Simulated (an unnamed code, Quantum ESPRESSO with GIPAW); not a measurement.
# 23Na: structure against shift in 9 solids

All values are calculated: GIPAW with PBEsol, plane-wave PAW files from pslibrary 1.0.0 recipes, without spin-orbit coupling (Quantum ESPRESSO with GIPAW, a patched development version); field gradients by the unnamed code, PAW set soft_2. Reference lines, from the same functional and files: 23Na: δ = (539.3 − σ), zero at aqueous Na+, fitted to 4 measured values, from Na2Si2O5, NaCl, NaF and NaI, with a scatter of 2.1 ppm r.m.s., on σ without the shape term. Kinds of site that fitted badly were split off after the misses were seen, so the scatter is that of the points kept. Spans are on the shift scale, from tensors without the shape term.

Some cells are computed entries of the Materials Project and may be hypothetical forms.

One Na site from each crystal (a cation's neighbours lie within 1.2 to 1.3 times its shortest bond, with room for larger anions, an anion's are the cations that count it, and covalent partners count by their radii):

| crystal | space group | surroundings | neighbours | mean bond (Å) | δ_iso (ppm) | span (ppm) | \|C_Q\| (MHz) |
| --- | --- | --- | --- | --- | --- | --- | --- |
| NaOH | P2_1/m | NaO5 | 5 | 2.404 | 21.4 | 14.5 | 3.83 |
| NaOH | Cm | NaO5 | 5 | 2.482 | 19.5 | 25.3 | 5.14 |
| Na2Si2O5 | Pbcn | NaO5 | 5 | 2.375 | 17.4 | 20.1 | - |
| Na3ScF6 | Fm-3m | NaF6 | 6 | 2.214 | 3.4 | 0.0 | 0.00 |
| Na3YCl6 | R-3 | NaCl6 | 6 | 2.847 | -3.9 | 14.3 | 0.97 |
| Na2PHO4 | P2_1/c | NaO6 | 6 | 2.458 | -7.6 | 15.4 | - |
| K2NaYF6 | Fm-3m | NaF6 | 6 | 2.299 | -7.9 | 0.0 | 0.00 |

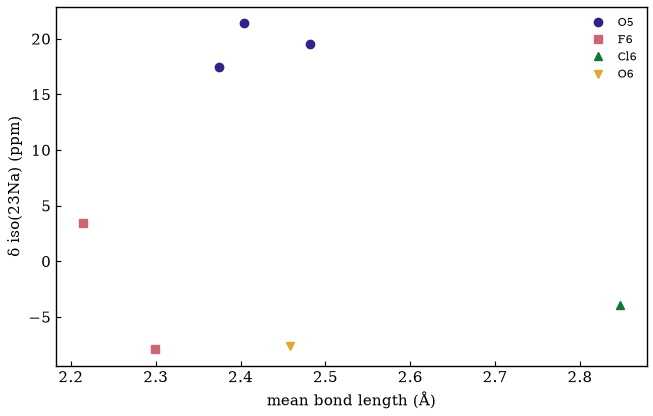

δ_iso against mean bond length, by kind of first shell.

Ranges by kind of site: O5: 17.4 to 21.4 ppm (3 sites); F6: -7.9 to 3.4 ppm (2 sites).

**Question.** Estimate the values for two more sites:

| crystal | space group | surroundings | neighbours | mean bond (Å) |
| --- | --- | --- | --- | --- |
| Na3YCl6 | Fm-3m | NaCl6 | 6 | 2.647 |
| Na3ScCl6 | Fm-3m | NaCl6 | 6 | 2.701 |

Calculated:

| crystal | space group | surroundings | neighbours | mean bond (Å) | δ_iso (ppm) | span (ppm) | \|C_Q\| (MHz) |
| --- | --- | --- | --- | --- | --- | --- | --- |
| Na3YCl6 | Fm-3m | NaCl6 | 6 | 2.647 | 16.5 | 0.0 | 0.00 |
| Na3ScCl6 | Fm-3m | NaCl6 | 6 | 2.701 | 5.0 | 0.0 | 0.00 |

Na3YCl6 (Fm-3m) differs by 20.4 ppm from the one listed site of the same kind. Na3ScCl6 (Fm-3m) differs by 8.9 ppm from the one listed site of the same kind.

Wall times in the study that this comes from, which may hold more runs than are used here, on shared hosts:

| program | run | level | formula | atoms | k-mesh | cutoff | hardware | runs | wall time |
| --- | --- | --- | --- | --- | --- | --- | --- | --- | --- |
| unnamed code | SCF and fields at the nuclei | PBEsol | NaHF2 | 4 | 5×5×6 | 420 eV | 4 threads of Intel Xeon Platinum 8559C (Emerald Rapids) | 1 | 0.55 s |
| unnamed code | SCF and fields at the nuclei | PBEsol | various | 10 to 14 | 3×3×3 to 5×5×4 | 420 eV | 4 threads of Arm Neoverse V1 | 4 | 1.4 to 1.9 s each |
| unnamed code | SCF and fields at the nuclei | PBEsol | NaHO | 6 | 5×5×5 | 420 eV | 4 threads of Arm Neoverse V2 | 1 | 1.3 s |
| unnamed code | SCF and fields at the nuclei | PBEsol | Na3YCl6 | 10 | 3×3×3 | 420 eV | 4 threads of AMD EPYC 9R45 (Zen 5) | 2 | 0.63 to 0.82 s each |
| unnamed code | SCF and fields at the nuclei | PBEsol | NaHO | 6 | 5×5×3 | 420 eV | 2 threads of Arm Neoverse V2 | 1 | 1.3 s |
| unnamed code | SCF and fields at the nuclei | PBEsol | NaBH4; Na3PS4; Na3ScF6 | 8 to 12 | 4×4×3 to 6×6×6 | 420 eV | 4 threads of Intel Xeon Platinum 8488C (Sapphire Rapids) | 3 | 0.72 to 2 s each |
| unnamed code | SCF and fields at the nuclei | PBEsol | Cs2NaGaF6; NaHO | 6 to 10 | 4×4×4 to 5×5×7 | 420 eV | 4 threads of AMD EPYC 7R43 (Zen 3) | 2 | 0.63 to 2 s each |

Each time is that of one step. Some steps read the files of earlier runs, which need not all be listed here.

[Hosts, paths, dates, database ids (printed as entryN), source tags and the programs' standing remarks are cut or masked in the printed files.]

[This study's Quantum ESPRESSO runs used a patched development version (8.0dev).]
